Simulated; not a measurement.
# AlGaAs2: a jump into a vacancy on the Ga sites, part 2 of 4

This session takes AlGaAs2 and sets out to estimate the barrier for vacancy migration on the Ga sites.

DFT PBE, scalar-relativistic, plane waves, PAW. Earlier steps stand in the parts before.

### Step 4. The atom set half-way, relaxed in that symmetry

input.yaml reads:

```yaml
crystal:
  lattice:
    - [4.05718172, -2.3424149582, 6.6239081406]
    - [0.0, 4.6848299164, 6.6239081406]
    - [-4.05718172, -2.3424149582, 6.6239081406]
  atoms:
    - { symbol: Al, position: [0.9997345872, 0.9997345872, 0.9997345872] }
    - { symbol: Al, position: [0.4997345872, 0.9997345872, 0.4997345872] }
    - { symbol: Al, position: [0.9997345872, 0.4997345872, 0.4997345872] }
    - { symbol: Al, position: [0.4997345872, 0.4997345872, 0.9997345872] }
    - { symbol: Ga, position: [-0.2498338343, 0.5001661657, 0.2501661657] }
    - { symbol: Ga, position: [0.5001661657, 0.0001661657, 0.0001661657] }
    - { symbol: Ga, position: [0.0001661657, 0.0001661657, 0.5001661657] }
    - { symbol: As, position: [0.124638629, 0.124638629, 0.124638629] }
    - { symbol: As, position: [0.624638629, 0.124638629, 0.624638629] }
    - { symbol: As, position: [0.124638629, 0.624638629, 0.624638629] }
    - { symbol: As, position: [0.624638629, 0.624638629, 0.124638629] }
    - { symbol: As, position: [0.6254616181, 0.6254616181, 0.6254616181] }
    - { symbol: As, position: [0.1254616181, 0.6254616181, 0.1254616181] }
    - { symbol: As, position: [0.6254616181, 0.1254616181, 0.1254616181] }
    - { symbol: As, position: [0.1254616181, 0.1254616181, 0.6254616181] }
total_charge: -3
basis:
  ecutwfc: 420
kpoints:
  mp_grid: { grid: [3, 3, 3] }
hamiltonian:
  xc: pbe
scf:
  occupations: { method: gaussian, width: 0.05 }
output:
  forces: true
  stress: true
  eigenvalues: true
  write_density: true
  write_potential: true
  elf: true
  volumetric_format: npy
relax:
  adjacent_minimum: "off"
  f_tol: 0.02
  max_steps: 60
  escape_saddle: false
```

Run with:

```console
dft run input.yaml --threads 4 --pin off --max-ram 9216MiB --backend cpu --events-out ev --progress --plain --runs-dir out
```

Log:

```text
Warning: output.stress: scf.convergence.dr2_threshold = 1e-7 eV (the SCF's general default) is looser than the 1.5e-9 eV advised for a printed stress (1e-10 eV for each atom of the cell: 15). What an SCF threshold leaves in a stress goes as its square root, and in the free energy as the threshold itself, and one threshold admits the most on a small cell: of the crystals measured, under no hybrid functional and no lock of the moments, on runs that ended without the residual-converged pass, on stresses that held no estimate of that error, the worst erred by over 100 MPa in a component at 1e-7 eV an atom and by under 5 at 1e-10. Every solve of this run answers to scf.convergence.dr2_threshold, and the tensor of one is reported: a single SCF on the reported geometry and on this run's grids (its basis.xc_grid and basis.ecutrho_ratio typed), with scf.convergence.dr2_threshold at 1.5e-9 eV or tighter, prints it and tightens no other solve. Else set scf.convergence.dr2_threshold to 1.5e-9 eV or tighter. The threshold is an SCF's pass mark: one that does not reach it within its budget of iterations ends unconverged, or closes short of it on a stop that the run arms, and scf.convergence.dr2_threshold's page says what that costs each kind of run
Warning: RAYON_NUM_THREADS=4 ignored (pool sized by the plan → 4); use --threads N
Engine: dft, aarch64-unknown-linux-gnu
Pseudopotentials: kind: paw
Pseudopotential: Al, paw, valence charge 3, recommended cutoff 420 eV (normal), Al.paw
Pseudopotential: Ga, paw, valence charge 13, recommended cutoff 420 eV (normal), Ga.paw
Pseudopotential: As, paw, valence charge 15, recommended cutoff 420 eV (normal), As.paw
Functional definition: PBE
  parameter kappa = 0.804
  parameter beta = 0.06672455060314922
  exchange = pbe_x(kappa = kappa, mu = beta*pi^2/3)
  correlation = pbe_c(beta = beta)
Crystal: 15 atoms, lattice volume = 377.706 Å³
Basis set: ecut = 420 eV, 7391 PW (Γ), exchange–correlation on 120×120×120 points (8 copies of the dense FFT grid, shifted against one another)
Bands: 105, of which v1, the nominal top of the filled ones, is band 87 counted from 1 (86 counted from 0)
Symmetry: 2 space group operations
Space group: Cm (ITA 8), of the structure as read, at distance tolerance 7.2e-5 Å
k-points: 10 of 27 (time reversal used)
Non-local potential: Al, projectors of the file, l = 0: 2, l = 1: 2, l = 2: 1
Non-local potential: Ga, projectors of the file, l = 0: 2, l = 1: 2, l = 2: 3, l = 3: 1
Non-local potential: As, projectors of the file, l = 0: 2, l = 1: 2, l = 2: 3, l = 3: 1
PAW form: soft (Blöchl's): semilocal exchange-correlation on the pseudo side does not see the compensation charge
PAW one-centre angular grid: Al, 110 points (default); XC on 64 Gauss nodes
PAW one-centre angular grid: Ga, 590 points (default); XC on 64 Gauss nodes
PAW one-centre angular grid: As, 590 points (default); XC on 64 Gauss nodes
Initial density: superposition of atomic densities (neutral atoms scaled as one to the charged cell's electrons: chi_scale 0, normalization atom), corrected by the library's trained network
Initial wavefunctions: pseudopotential atomic-orbital guess
Functional: x = pbe(κ = 0.804, μ = 0.2195149727645171), c = pbe(β = 0.06672455060314922)
SCF iter   1: F=—  HF=-52318.305537 eV  |F-HF|=—  |Δ(HF+E_count)|=         —  Δρ=5.27e-2  dr2=1.58e1  ethr=1.77e-3  ⟨swp⟩=5.9  Hψ=4538  notcnv=0  defer=34
preconditioner: auto → LDOS  [insulator: Δε(μ)=0.062 eV  Ē_g=10.479 eV  σ=0.050 eV  W_gap=0.61  n_scr=88 (ndim 8)  ℏωp=18.5 eV  f_vac=0.036  D(μ)=4.01/eV (n_scr^D=14)  ε∞_Penn≈4.1  β→1.0]
SCF iter   2: F=—  HF=-52316.122364 eV  |F-HF|=—  |Δ(HF+E_count)|=    2.18e0  Δρ=3.71e-2  dr2=8.78e0  ethr=1.77e-3  ⟨swp⟩=4.0  Hψ=2715  notcnv=0  defer=124
preconditioner: auto → Resta (q_TF=auto, 2.398 Å⁻¹)  ε∞=4.3  [insulator: Δε(μ)=0.120 eV  Ē_g=8.442 eV  σ=0.050 eV  W_gap=0.91  n_scr=88 (ndim 8)  ℏωp=15.3 eV  f_vac=0.014  D(μ)=0.63/eV (n_scr^D=0)  ε∞_Penn≈4.3  β→0.5]
SCF iter   3: F=—  HF=-52312.673265 eV  |F-HF|=—  |Δ(HF+E_count)|=    3.45e0  Δρ=7.41e-3  dr2=2.21e-1  ethr=1.77e-3  ⟨swp⟩=3.6  Hψ=2211  notcnv=0  defer=110
SCF iter   4: F=—  HF=-52312.615175 eV  |F-HF|=—  |Δ(HF+E_count)|=   5.81e-2  Δρ=2.94e-3  dr2=3.80e-2  ethr=1.27e-4  ⟨swp⟩=2.4  Hψ=1559  notcnv=0  defer=110
SCF iter   5: F=—  HF=-52312.613229 eV  |F-HF|=—  |Δ(HF+E_count)|=   1.95e-3  Δρ=9.99e-4  dr2=4.49e-3  ethr=2.18e-5  ⟨swp⟩=2.0  Hψ=1880  notcnv=0  defer=110
SCF iter   6: F=—  HF=-52312.612649 eV  |F-HF|=—  |Δ(HF+E_count)|=   5.79e-4  Δρ=3.01e-4  dr2=4.50e-4  ethr=2.58e-6  ⟨swp⟩=2.0  Hψ=1562  notcnv=0  defer=110
SCF iter   7: F=—  HF=-52312.612606 eV  |F-HF|=—  |Δ(HF+E_count)|=   4.37e-5  Δρ=1.47e-4  dr2=9.37e-5  ethr=2.58e-7  ⟨swp⟩=3.0  Hψ=1941  notcnv=0  defer=110
SCF iter   8: F=—  HF=-52312.612641 eV  |F-HF|=—  |Δ(HF+E_count)|=   3.51e-5  Δρ=6.26e-5  dr2=1.95e-5  ethr=5.39e-8  ⟨swp⟩=3.0  Hψ=1822  notcnv=0  defer=110
SCF iter   9: F=-52312.612650 eV  HF=-52312.612649 eV  |F-HF|=2.21e-7  |Δ(HF+E_count)|=   8.70e-6  Δρ=2.40e-5  dr2=2.29e-6  ethr=5.75e-9  ⟨swp⟩=19.3  Hψ=13153  notcnv=0
SCF 1 converged in 9 iterations: F = -52312.612650 eV  dr2 = 2.29e-6
relax step   1: F+E_penalty+E_count = -52312.61264959 eV  Δ(F+E_penalty+E_count) = +0.000e0 eV  max|allowed force component| = 5.886e1 eV/Å  Δτ_max = 0.0000 Å  (9 SCF iters, dr2 threshold 1.00e-5 eV, accepted)
[... from here on, the SCF cycles and remarks between the steps are left out ...]
relax step   2: F+E_penalty+E_count = -52326.61360266 eV  Δ(F+E_penalty+E_count) = -1.400e1 eV  max|allowed force component| = 1.356e1 eV/Å  Δτ_max = 0.1949 Å  (8 SCF iters, dr2 threshold 1.00e-4 eV, accepted)
relax step   3: F+E_penalty+E_count = -52329.67965707 eV  Δ(F+E_penalty+E_count) = -3.066e0 eV  max|allowed force component| = 5.114e0 eV/Å  Δτ_max = 0.1949 Å  (7 SCF iters, dr2 threshold 1.00e-4 eV, accepted)
relax step   4: F+E_penalty+E_count = -52330.80072205 eV  Δ(F+E_penalty+E_count) = -1.121e0 eV  max|allowed force component| = 1.207e0 eV/Å  Δτ_max = 0.1958 Å  (7 SCF iters, dr2 threshold 1.00e-4 eV, accepted)
relax step   5: F+E_penalty+E_count = -52330.91873763 eV  Δ(F+E_penalty+E_count) = -1.180e-1 eV  max|allowed force component| = 4.254e-1 eV/Å  Δτ_max = 0.2000 Å  (6 SCF iters, dr2 threshold 9.11e-5 eV, accepted)
relax step   6: F+E_penalty+E_count = -52330.95440030 eV  Δ(F+E_penalty+E_count) = -3.566e-2 eV  max|allowed force component| = 2.533e-1 eV/Å  Δτ_max = 0.1188 Å  (7 SCF iters, dr2 threshold 1.13e-5 eV, accepted)
relax step   7: F+E_penalty+E_count = -52330.96869617 eV  Δ(F+E_penalty+E_count) = -1.430e-2 eV  max|allowed force component| = 8.321e-2 eV/Å  Δτ_max = 0.0647 Å  (6 SCF iters, dr2 threshold 7.97e-6 eV, accepted)
relax step   8: F+E_penalty+E_count = -52330.97025729 eV  Δ(F+E_penalty+E_count) = -1.561e-3 eV  max|allowed force component| = 1.547e-2 eV/Å  Δτ_max = 0.0188 Å  (6 SCF iters, dr2 threshold 7.47e-7 eV, accepted)
relax step   9: F+E_penalty+E_count = -52330.97025732 eV  Δ(F+E_penalty+E_count) = -2.125e-8 eV  max|allowed force component| = 1.551e-2 eV/Å  Δτ_max = 0.0000 Å  (2 SCF iters, accepted)
SCF converged after 2 iterations
Free energy (F): -52330.970257 eV
Harris-Foulkes:  -52330.970257 eV  (|F-HF|=8.40e-8)
Internal energy: -52330.964873 eV  (E = F + TS)
E sigma→0 (E₀):  -52330.967565 eV
Entropy (-TS):   -0.005384 eV (-0.359 meV/atom)
Fermi energy:    6.883796 eV
--- Per-component energies (eV) ---
  E_band       = -2438.972664
  E_kinetic    = 1282.180849
  E_local      = -23821.657358  (includes V_loc(G=0)·N_el)
  E_nonlocal   = -4050.502741
  E_hartree    = 12241.999067
  E_xc         = -1019.887041
  E_vxc        = -949.144443  (∫ρ·V_xc dr)
  E_paw        = -22513.267652  (= ΣΔE_a)
  E_vpaw       = 616.148035  (= ΣTr[D̂ρ^β])
  E_aug_tail   = -0.000266  (compensation charges beyond the density's cutoff)
  E_ewald      = -14449.829730
  E_smearing   = -0.005384  (= −TS)
  E_closure    = -0.000000  (closes the sum)
  E_deformation_potential = -36.555927  (in the stress; not in F)
  Σ components = -52330.970257   (vs F -52330.970257, Δ=0.00e0)
--- Forces (eV/Å), atoms counted from 1 ---
  atom   1  Al    -0.00231773    -0.00062178    -0.01029629
  atom   2  Al     0.00231773    -0.00062178    -0.01029629
  atom   3  Al     0.00000000     0.01047518    -0.00856142
  atom   4  Al     0.00000000    -0.00049798     0.00249934
  atom   5  Ga    -0.00000000     0.00325290     0.01551145
  atom   6  Ga     0.00000000     0.00961788    -0.00191779
  atom   7  Ga     0.00000000     0.00092897    -0.00394178
  atom   8  As    -0.00311403    -0.00335042    -0.00078813
  atom   9  As     0.00311403    -0.00335042    -0.00078813
  atom  10  As    -0.00000000    -0.00879152     0.00983799
  atom  11  As     0.00000000    -0.00167524     0.00041883
  atom  12  As    -0.00500372    -0.00711925    -0.00255328
  atom  13  As     0.00500372    -0.00711925    -0.00255328
  atom  14  As    -0.00000000     0.00381846     0.00785906
  atom  15  As    -0.00000000     0.00506761     0.00558979
  max |Σ_I F_I| component: 2.01e-5 eV/Å
--- Stress (GPa, compression-positive) ---
       -5.706065      -0.000000      -0.000000
       -0.000000      -3.240294      -0.384087
       -0.000000      -0.384082      -3.067679
  P = ⅓ Tr σ = -4.0047 GPa (-40.047 kbar)
--- Band table (eV; the first three rows and the last of 10) ---
  k-point 0: bands = ["-28.8956", "-28.8874", "-28.8844", "-28.8678", "-28.8655", "-28.7288", "-28.7276", "-28.7193", "-28.7172", "-28.7164", "-28.7005", "-28.6986", "-28.6883", "-28.6874", "-28.6781", "-28.6772", "-28.6441", "-28.6440", "-28.6397", "-28.6396", "-28.5571", "-28.5557", "-28.5498", "-28.5492", "-28.5278", "-28.5268", "-28.5065", "-28.5063", "-28.5059", "-28.5056", "-28.4515", "-28.4476", "-28.4012", "-28.3735", "-28.3733", "-28.0744", "-28.0569", "-28.0492", "-28.0217", "-28.0158", "-8.6788", "-8.6615", "-8.6415", "-8.6093", "-8.5930", "-8.4739", "-8.4333", "-8.4301", "-8.4043", "-8.3965", "-8.3718", "-8.3481", "-8.3395", "-8.3045", "-8.3032", "-5.7623", "-4.4348", "-4.4212", "-4.2597", "-4.1237", "-3.6989", "-3.6381", "-3.3500", "-0.6696", "-0.0500", "0.2487", "0.4267", "0.4989", "1.0584", "2.6950", "3.5993", "3.7264", "3.9873", "4.0539", "4.1843", "4.4486", "4.6056", "5.1617", "5.2183", "5.2513", "5.2718", "5.5426", "5.6039", "5.9743", "6.0346", "6.2405", "6.5464", "6.8477", "7.1783", "7.2517", "7.5357", "7.7048", "7.8954", "7.9262", "8.1259", "8.1574", "9.4044", "9.5840", "9.7212", "10.0302", "10.2426", "10.3903", "10.5107", "10.7393", "10.9999"]
[... 3 lines left out ...]
--- Relaxed structure (9 steps of the walk, 9 accepted, 0 SCFs on fresh bases) ---
  F+E_penalty+E_count = -52330.97025732 eV   max|allowed force component| = 1.551e-2 eV/Å
  atoms:
    - { symbol: Al, position: [0.9986543563460012, 0.9981280322891376, 1.0089659739354209] }
    - { symbol: Al, position: [0.5089659739354211, 0.9981280322891377, 0.4986543563460014] }
    - { symbol: Al, position: [1.017147874575121, 0.5105734656030446, 0.5171478745751211] }
    - { symbol: Al, position: [0.475468535073432, 0.5176671265729296, 0.9754685350734319] }
    - { symbol: Ga, position: [-0.20317260364772602, 0.45423331418980517, 0.29682739635227395] }
    - { symbol: Ga, position: [0.4745143779594181, 0.03449100291534052, -0.02548562204058194] }
    - { symbol: Ga, position: [0.017676630093218654, -0.05710555464289746, 0.5176766300932186] }
    - { symbol: As, position: [0.09116340918622717, 0.1473013495725664, 0.1429266508383985] }
    - { symbol: As, position: [0.6429266508383987, 0.1473013495725667, 0.5911634091862275] }
    - { symbol: As, position: [0.1626095302640408, 0.5808988135733264, 0.6626095302640408] }
    - { symbol: As, position: [0.583306741606819, 0.6662953617534711, 0.083306741606819] }
    - { symbol: As, position: [0.6415178244077732, 0.6218616141529435, 0.595526141304082] }
    - { symbol: As, position: [0.09552614130408216, 0.6218616141529436, 0.14151782440777344] }
    - { symbol: As, position: [0.6155353584275014, 0.1371248936345797, 0.11553535842750148] }
    - { symbol: As, position: [0.1279970339302717, 0.12107741867110483, 0.6279970339302717] }
```

It took 2.1 min on 4 threads of Arm Neoverse V2, shared host; peak memory 1.3 GiB.

Step by step:

| step | energy from step 1 (eV/cell) | largest force component (eV/Å) |
| --- | --- | --- |
| 1 | 0.0000 | 58.8575 |
| 2 | -14.0010 | 13.5607 |
| 3 | -17.0670 | 5.1141 |
| 4 | -18.1881 | 1.2074 |
| 5 | -18.3061 | 0.4254 |
| 6 | -18.3417 | 0.2533 |
| 7 | -18.3560 | 0.0832 |
| 8 | -18.3576 | 0.0155 |
| 9 | -18.3576 | 0.0155 |

Step 1 is the start.

Axes a, b and c in the maps are those of this run's conventional cell (a, b, c = 14.052, 8.114, 8.113 Å).

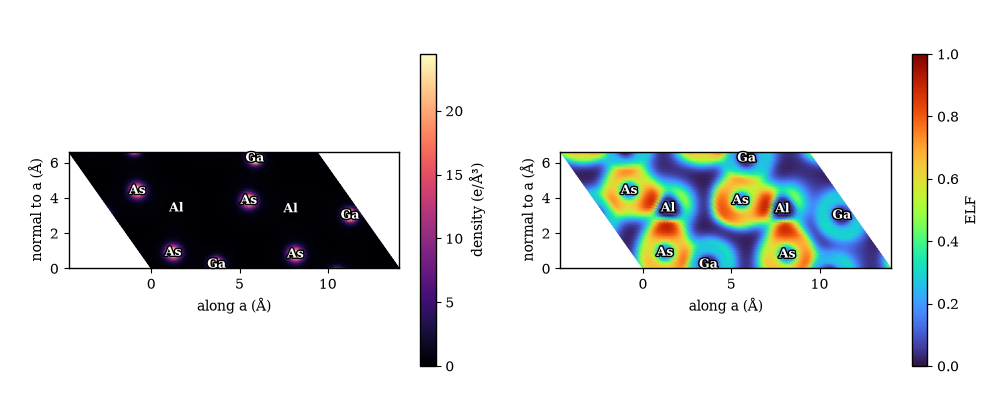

Density (left) and ELF (right) in a lattice plane of the grid's cell (edges 14.05 and 8.11 Å, at 0.250 of the third edge), which holds Al and Ga and As. Only atoms in the plane are labelled; the density scale stops at 24.46 e/Å³. Both are smooth fields of the valence electrons: close to the nuclei they are not physical.

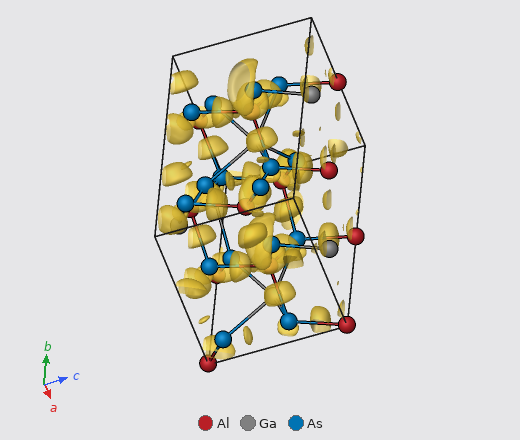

Surface of ELF = 0.75, drawn in one cell.

Maxima of ELF outside the ion cores: 0.91 on the Al–As line, 1.0 Å from Al; 0.81 beside As, off the lines to its neighbours, 1.2 Å from As; 0.77 on the As–Ga line, 1.1 Å from As.

(Continued in part 3 of 4.)
